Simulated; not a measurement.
# H interstitial in ZnO: how the atoms around it move

An H interstitial in ZnO, a crystal with space group P6₃mc: charge state −1, in a supercell of 73 atoms. The atoms were relaxed with PBE.

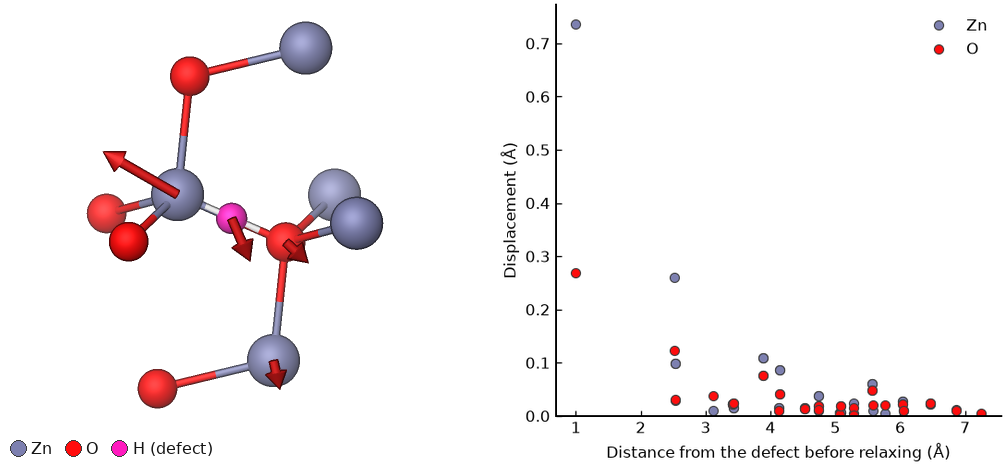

Left: the surroundings of the defect before relaxing, with arrows 2 times as long as the displacements. Right: how far each other atom moves.

The nearest neighbours of the H atom are one Zn and one O. Some of them move toward it and others away: Zn from 1.00 Å to 2.06 Å; O from 1.00 Å to 0.97 Å. H itself leaves the site's centre by 0.40 Å. The largest displacement of another atom is 0.74 Å; beyond 4.9 Å, half the shortest distance between a defect and its periodic image, no atom moves by more than 0.07 Å.

Run time: 2.1 min on 4 threads of Arm Neoverse V1, shared host (relaxation of atoms, PBE, Zn36HO36, 73 atoms, charge -1, k-mesh 1×1×1, cutoff 420 eV).
